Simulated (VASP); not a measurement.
# Electron bands of TiSi₂, by element

TiSi₂ in the orthorhombic space group Fddd; a = 4.748 Å, b = 8.163 Å and c = 8.454 Å. Calculated in VASP with the PBE functional (6 × 6 × 6 k-points). The size of the dots shows how much of each state lies on each element, as shares of the weight projected on atoms.

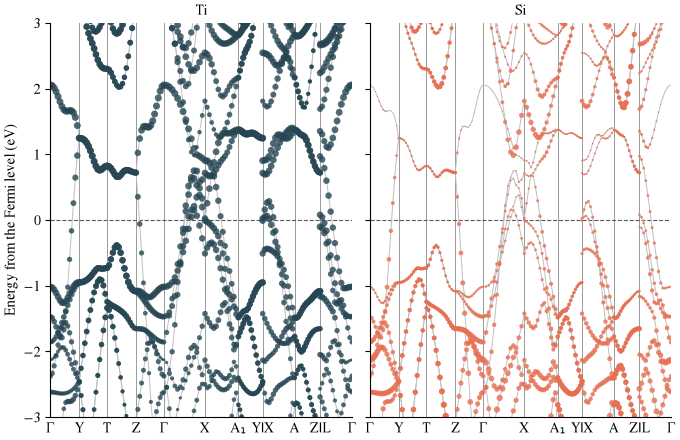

Within 0.3 eV of the Fermi level the states on these lines have 84 % of their weight on Ti and 16 % on Si.

Cost of the run (VASP, SCF and bands, PBE with dispersion, TiSi2, 6 atoms, k-mesh 6×6×6, cutoff 400 eV): 3 min of wall time on 2 MPI ranks of Intel Xeon Platinum 8488C (Sapphire Rapids), shared host.
